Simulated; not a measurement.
# P: vibrations against volume

The task, for P: derive Grüneisen parameters.

Method: DFT PBE+D3(BJ), scalar-relativistic, plane waves, PAW.

5 further runs of the same task are left out: 5 set aside as unsound or not needed.

**1. The starting structure**

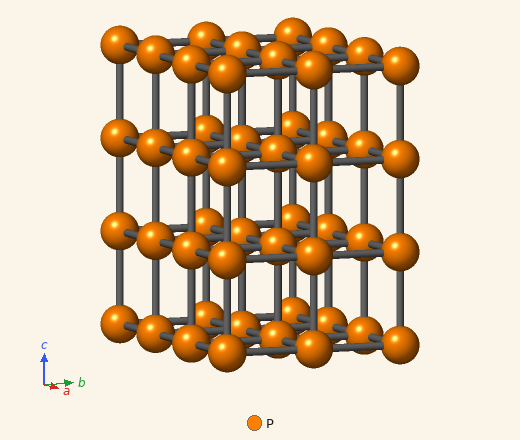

Start, viewed slightly off an axis; phosphorus orange. 3×2×3 cells are drawn. Atoms on the faces are drawn again on the opposite ones.

As a file:

```
CELL_PARAMETERS angstrom
2.41000 0.00000 0.00000
0.00000 2.41000 0.00000
0.00000 0.00000 2.41002
ATOMIC_POSITIONS crystal
P 0.00000 0.00000 0.00000
```

This cell was relaxed beforehand with the same method: volume 14.00 Å³/atom, gap on the mesh none (metal).

**2. Phonons at rest**

The input, input.yaml:

```yaml
crystal:
  lattice:
    - [2.4099996654, 0.0, 0.0]
    - [0.0, 2.4099996654, 0.0]
    - [0.0, 0.0, 2.4100202306]
  atoms:
    - { symbol: P, position: [0.0, 0.0, 0.0] }
basis:
  ecutwfc: 420
kpoints:
  mp_grid: { grid: [20, 20, 20] }
hamiltonian:
  xc: pbe
  dispersion: d3bj
scf:
  occupations: { method: fermi_dirac, width: 0.15 }
output:
  eigenvalues: true
phonons:
  method: dfpt
  eigenvectors: true
  qmesh: [2, 2, 2]
  temperatures: { t_max: 1000, t_step: 100 }
  qpath:
    path:
      - [[0.0, 0.0, 0.0], [0.0, 0.49999858, 0.0], [0.49999858, 0.49999858, 0.0], [0.0, 0.0, 0.0], [0.49999858, 0.49999858, 0.50000284], [0.0, 0.49999858, 0.0]]
      - [[0.49999858, 0.49999858, 0.50000284], [0.49999858, 0.49999858, 0.0]]
    npoints: 8
```

Run with:

```console
> dft run input.yaml --threads 1 --pin off --max-ram 3072MiB --backend cpu --events-out ev --progress --plain --runs-dir out
```

Log, shortened:

```text
Warning: 32 symmetry operations that the atoms keep within the bar at which the run's group was sought (crystal.symmetry.tolerance 1.0e-5, or twice it) were not taken beside the 16 unitary ones that the detection took (of a slab, those that keep its plane). If the more symmetric cell is [...]
Warning: RAYON_NUM_THREADS=1 ignored (pool sized by the plan → 1); use --threads N
[...]
Pseudopotentials: kind: paw
Pseudopotential: P, paw, valence charge 5, recommended cutoff 420 eV (normal), P.paw
Functional definition: PBE
[...]
Crystal: 1 atoms, lattice volume = 13.998 Å³
Basis set: ecut = 420 eV, 257 PW (Γ), exchange–correlation on 36×36×36 points (8 copies of the dense FFT grid, shifted against one another)
Bands: 7, of which v1, the nominal top of the filled ones, is band 3 counted from 1 (2 counted from 0)
Symmetry: 16 space group operations
k-points: 726 of 8000
[...]
SCF iter   1: F=—  HF=-756.086692 eV  |F-HF|=—  |Δ(HF+E_count)|=         —  Δρ=2.65e-3  dr2=6.80e-4  ethr=1.77e-3  ⟨swp⟩=5.8  Hψ=46164  notcnv=0
[...]
SCF iter   6: F=-756.086666 eV  HF=-756.086666 eV  |F-HF|=3.64e-12  |Δ(HF+E_count)|=  1.72e-10  Δρ=2.11e-7  dr2=7.08e-12  ethr=1.00e-12  ⟨swp⟩=7.4  Hψ=27478  notcnv=0
[...]
NSCF: frozen V_eff on 726 k-points
NSCF: frozen V_eff on 1331 k-points
[...]
NSCF: frozen V_eff on 2662 k-points
DFPT response loops at q = (0, 0, -0.5) (fractional): mixed as the last ones told, above
NSCF: frozen V_eff on 2662 k-points
DFPT response loops at q = (0, -0.5, 0) (fractional): mixed as the last ones told, above
NSCF: frozen V_eff on 2662 k-points
[...]
  ASR residual per site (eV/Å²): 2.21e-4
  Γ frequencies (cm⁻¹): 0.00 0.00 0.00
--- Phonons (arbitrary-q DFPT): 6 irreducible q on the 2×2×2 mesh ---
  q = [0.0000, 0.0000, 0.0000] (star 1, of the zone-centre solve; hermiticity 1.10e-13, symmetrization 7.03e-12): -0.00 -0.00 0.00
  q = [0.0000, 0.0000, -0.5000] (star 1, 2 solved perturbations in 2057 linear systems a pass and spin channel, the states on 1331 of 8000 k-point pairs; hermiticity 1.44e-15, symmetrization 1.46e-15): 180.34 180.34 219.09
  q = [0.0000, -0.5000, 0.0000] (star 2, 3 solved perturbations on 1331 of 8000 k-point pairs; hermiticity 5.18e-16, symmetrization 4.61e-16): 180.33 180.34 219.11
  q = [0.0000, -0.5000, -0.5000] (star 2, 3 solved perturbations on 1331 of 8000 k-point pairs; hermiticity 1.61e-15, symmetrization 1.78e-15): 250.59 250.62 252.74
  q = [-0.5000, -0.5000, 0.0000] (star 1, 2 solved perturbations in 2057 linear systems a pass and spin channel, the states on 1331 of 8000 k-point pairs; hermiticity 3.59e-16, symmetrization 2.44e-16): 250.60 250.60 252.74
  q = [-0.5000, -0.5000, -0.5000] (star 1, 2 solved perturbations in 2057 linear systems a pass and spin channel, the states on 1331 of 8000 k-point pairs; hermiticity 1.82e-15, symmetrization 2.98e-14): -171.47 -171.47 -171.47
  sum rule: each row above includes the acoustic sum rule's correction from the zone centre's row sums; it moved no ω² by more than (1.39 cm⁻¹)²
  mesh force constants: q→R imaginary residual 0.00e0; ASR residual 2.210e-4 → 0.000e0 eV/Å²; symmetrization residual 1.332e-15 eV/Å²
  interpolated dispersion: 50 rows × 3 modes
  density of states and harmonic sums: on the 26×26×26 q-mesh, interpolated from the force constants of a 2×2×2 supercell (no non-analytic term)
  largest difference from the sums on the solved wave vectors: F 1.17e-1 eV, S 1.73e-4 and C_V 5.85e-5 eV/K
[...]
```

It took 52 s on 1 thread of AMD EPYC 9R45 (Zen 5), shared host; peak memory 0.63 GiB.

Frequencies at the path's corners, from the force constants of the 2×2×2 mesh (cm⁻¹):

```
point     frequencies
    X     180 180 219
    M     251 251 253
    R  172i 172i 172i
```

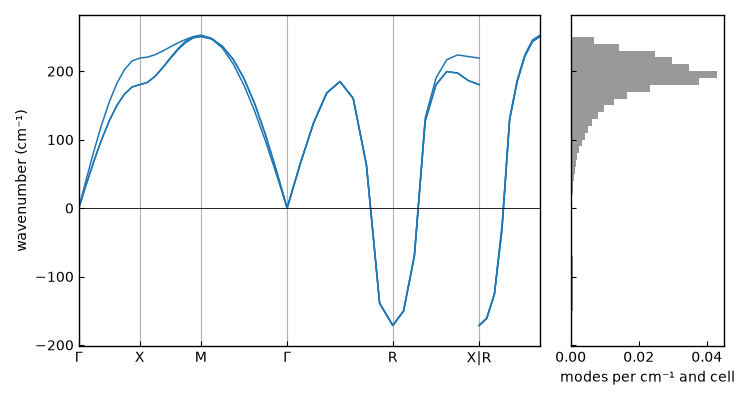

Phonon dispersion and density of states; imaginary frequencies are drawn below zero.

With imaginary modes the harmonic sums leave part of the spectrum out, so they are not quoted.

**3. The cell at 0.98 of its volume**

The input, input.yaml:

```yaml
crystal:
  lattice:
    - [2.3938246836, 0.0, 0.0]
    - [0.0, 2.3938246836, 0.0]
    - [0.0, 0.0, 2.3938451108]
  atoms:
    - { symbol: P, position: [0.0, 0.0, 0.0] }
basis:
  ecutwfc: 420
kpoints:
  mp_grid: { grid: [20, 20, 20] }
hamiltonian:
  xc: pbe
  dispersion: d3bj
scf:
  occupations: { method: fermi_dirac, width: 0.15 }
output:
  forces: true
  stress: true
  eigenvalues: true
relax:
  adjacent_minimum: "off"
  f_tol: 0.001
  max_steps: 60
  cell: { stress_tol: 0.01, fix: [volume] }
```

Run with:

```console
> dft run input.yaml --threads 1 --pin off --max-ram 3072MiB --backend cpu --events-out ev --progress --plain --runs-dir out
```

Log, shortened:

```text
Warning: 32 symmetry operations that the atoms keep within the bar at which the run's group was sought (crystal.symmetry.tolerance 1.0e-5, or twice it) were not taken beside the 16 unitary ones that the detection took (of a slab, those that keep its plane). If the more symmetric cell is [...]
Warning: RAYON_NUM_THREADS=1 ignored (pool sized by the plan → 1); use --threads N
[...]
[... 3 set-up lines as earlier in the session ...]
[...]
Crystal: 1 atoms, lattice volume = 13.718 Å³
Basis set: ecut = 420 eV, 257 PW (Γ), exchange–correlation on 36×36×36 points (8 copies of the dense FFT grid, shifted against one another)
Bands: 7, of which v1, the nominal top of the filled ones, is band 3 counted from 1 (2 counted from 0)
[... 1 set-up line as earlier in the session ...]
k-points: 726 of 8000
[...]
SCF iter   1: F=—  HF=-756.084425 eV  |F-HF|=—  |Δ(HF+E_count)|=         —  Δρ=2.90e-3  dr2=7.70e-4  ethr=1.77e-3  ⟨swp⟩=5.7  Hψ=46052  notcnv=0
[...]
SCF converged after 4 iterations
Free energy (F): -756.084394 eV
[...]
E sigma→0 (E₀):  -756.072375 eV
Entropy (-TS):   -0.024038 eV (-24.038 meV/atom)
Fermi energy:    12.083862 eV
[...]
--- Forces (eV/Å), atoms counted from 1 ---
  atom   1  P     -0.00000000    -0.00000000     0.00000000
[...]
--- Stress (GPa, compression-positive) ---
        2.635432       0.000000       0.000000
        0.000000       2.635432       0.000000
        0.000000       0.000000       2.633486
  P = ⅓ Tr σ = 2.6348 GPa (26.348 kbar)
--- Band table (eV; the first three rows and the last of 726) ---
  k-point 0: bands = ["-5.1475", "17.3305", "17.3309", "17.3309", "18.6123", "18.6124", "26.9802"]
[...]
--- Relaxed structure (1 steps of the walk, 1 accepted, 1 SCFs on fresh bases) ---
  F+E_penalty+E_count = -756.08439406 eV   max|allowed force component| = 0.000e0 eV/Å   (the final SCF, on the basis selected at the relaxed cell)
  cell:  # Å, volume = 13.7177 Å³
    - [2.3938246836, 0.0, 0.0]
    - [0.0, 2.3938246836, 0.0]
    - [0.0, 0.0, 2.3938451108]
  atoms:
    - { symbol: P, position: [0.0, 0.0, 0.0] }
```

Run time: 6.8 s. Hardware: 1 thread of AMD EPYC 9R45 (Zen 5), shared host; peak memory 0.41 GiB.

The steps of the relaxation:

```csv
step,energy from step 1 (eV/cell),largest force component (eV/Å),pressure (GPa),volume (Å³)
1,0.0000,0.0000,2.63,13.72
2,0.0000,0.0000,2.63,13.72
```

Step 1 is the start. Step 2 repeats the geometry before it on a plane-wave basis chosen anew for that cell, so its energy need not be comparable with the rows above.

|  | before | after | change |
| --- | --- | --- | --- |
| a (Å) | 2.394 | 2.394 | 0.0 % |
| b (Å) | 2.394 | 2.394 | 0.0 % |
| c (Å) | 2.394 | 2.394 | 0.0 % |
| volume (Å³/atom) | 13.72 | 13.72 | 0.0 % |
| shortest distance (Å) | 2.394 | 2.394 | 0.0 % |
| space group (0.01 Å) | Pm-3m | Pm-3m | same |

**4. A run with other settings**

input.yaml, as its differences from that of step 3:

```diff
@@ -8,3 +8,3 @@
 basis:
-  ecutwfc: 420
+  ecutwfc: 30
 kpoints:
@@ -16,6 +16,7 @@
   occupations: { method: fermi_dirac, width: 0.15 }
+  max_iter: 60
 output:
   forces: true
+  eigenvalues: true
   stress: true
-  eigenvalues: true
 relax:
```

Run with:

```console
> dft run input.yaml --threads 1 --pin off --max-ram 3072MiB --backend cpu --events-out ev --progress --plain --runs-dir out
```

Log:

```text
Error: inconsistent input (basis.ecutwfc, kpoints): the smallest per-k basis holds n_pw = 2 plane waves (k-point 8, counted from 0 among those solved) but the deck needs at least 4 band(s) per channel, and no run solves more bands than the smallest per-k basis has plane waves; raise basis.ecutwfc until the smallest per-k basis, which caps the automatic band count, holds at least 4 plane waves
```

Run time: 0.04 s. Hardware: 1 thread of AMD EPYC 9R45 (Zen 5), shared host; peak memory 0.077 GiB.

**5. Reading the log**

The run ended at the input check. The line that matters: «inconsistent input (basis.ecutwfc, kpoints): the smallest per-k basis holds n_pw = 2 plane waves (k-point 8, counted from 0 among those solved) but the deck needs at least 4 band(s) per channel ...»

The suspect setting: basis.ecutwfc is 30. The cutoff lies far under what these potentials need. At this value the smallest basis holds 2 plane waves, fewer than the 4 bands to be solved.

Fix: set basis.ecutwfc to 420.

**6. Phonons at 0.98 V**

input.yaml, as its differences from that of step 3:

```diff
@@ -17,9 +17,12 @@
 output:
-  forces: true
-  stress: true
   eigenvalues: true
-relax:
-  adjacent_minimum: "off"
-  f_tol: 0.001
-  max_steps: 60
-  cell: { stress_tol: 0.01, fix: [volume] }
+phonons:
+  method: dfpt
+  eigenvectors: true
+  qmesh: [2, 2, 2]
+  temperatures: { t_max: 1000, t_step: 100 }
+  qpath:
+    path:
+      - [[0.0, 0.0, 0.0], [0.0, 0.49999858, 0.0], [0.49999858, 0.49999858, 0.0], [0.0, 0.0, 0.0], [0.49999858, 0.49999858, 0.50000284], [0.0, 0.49999858, 0.0]]
+      - [[0.49999858, 0.49999858, 0.50000284], [0.49999858, 0.49999858, 0.0]]
+    npoints: 8
```

Run with:

```console
> dft run input.yaml --threads 1 --pin off --max-ram 3072MiB --backend cpu --events-out ev --progress --plain --runs-dir out
```

Log, shortened:

```text
Warning: 32 symmetry operations that the atoms keep within the bar at which the run's group was sought (crystal.symmetry.tolerance 1.0e-5, or twice it) were not taken beside the 16 unitary ones that the detection took (of a slab, those that keep its plane). If the more symmetric cell is [...]
Warning: RAYON_NUM_THREADS=1 ignored (pool sized by the plan → 1); use --threads N
[...]
[... 3 set-up lines as earlier in the session ...]
[...]
Crystal: 1 atoms, lattice volume = 13.718 Å³
Basis set: ecut = 420 eV, 257 PW (Γ), exchange–correlation on 36×36×36 points (8 copies of the dense FFT grid, shifted against one another)
Bands: 7, of which v1, the nominal top of the filled ones, is band 3 counted from 1 (2 counted from 0)
[... 1 set-up line as earlier in the session ...]
k-points: 726 of 8000
[...]
SCF iter   1: F=—  HF=-756.084426 eV  |F-HF|=—  |Δ(HF+E_count)|=         —  Δρ=2.90e-3  dr2=7.70e-4  ethr=1.77e-3  ⟨swp⟩=5.7  Hψ=46052  notcnv=0
[...]
  q = [0.0000, -0.5000, -0.5000] (star 2, 3 solved perturbations on 1331 of 8000 k-point pairs; hermiticity 8.32e-16, symmetrization 6.31e-16): 256.06 272.24 272.26
  q = [-0.5000, -0.5000, 0.0000] (star 1, 2 solved perturbations in 2057 linear systems a pass and spin channel, the states on 1331 of 8000 k-point pairs; hermiticity 2.78e-15, symmetrization 2.31e-15): 256.05 272.25 272.25
  q = [-0.5000, -0.5000, -0.5000] (star 1, 2 solved perturbations in 2057 linear systems a pass and spin channel, the states on 1331 of 8000 k-point pairs; hermiticity 2.45e-15, symmetrization 3.86e-14): -140.06 -140.05 -140.05
  sum rule: each row above includes the acoustic sum rule's correction from the zone centre's row sums; it moved no ω² by more than (1.39 cm⁻¹)²
  mesh force constants: q→R imaginary residual 0.00e0; ASR residual 2.197e-4 → 0.000e0 eV/Å²; symmetrization residual 2.665e-15 eV/Å²
  interpolated dispersion: 50 rows × 3 modes
  density of states and harmonic sums: on the 26×26×26 q-mesh, interpolated from the force constants of a 2×2×2 supercell (no non-analytic term)
  largest difference from the sums on the solved wave vectors: F 1.16e-1 eV, S 1.76e-4 and C_V 6.14e-5 eV/K
[...]
```

It took 53 s on 1 thread of AMD EPYC 9R45 (Zen 5), shared host; peak memory 0.62 GiB.

From phbands.tsv, interpolated from the 2×2×2 mesh, the frequencies at the labelled points (cm⁻¹; i: imaginary):

```
point     frequencies
    X     182 182 247
    M     256 272 272
    R  140i 140i 140i
```

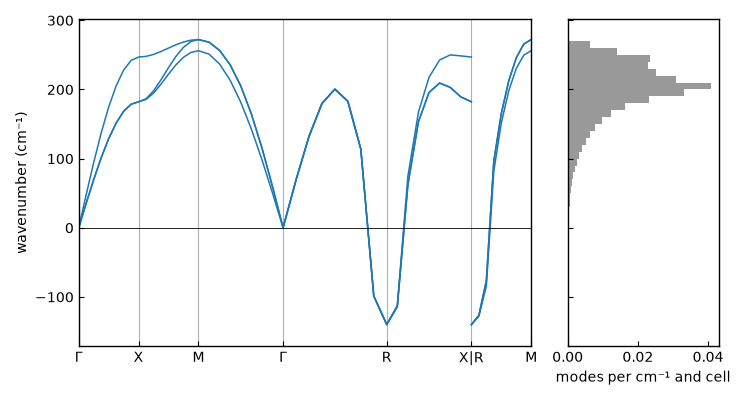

Phonon dispersion and density of states; imaginary frequencies are drawn below zero.

With imaginary modes the harmonic sums leave part of the spectrum out, so they are not quoted.

(Part 1 of 2 ends here.)
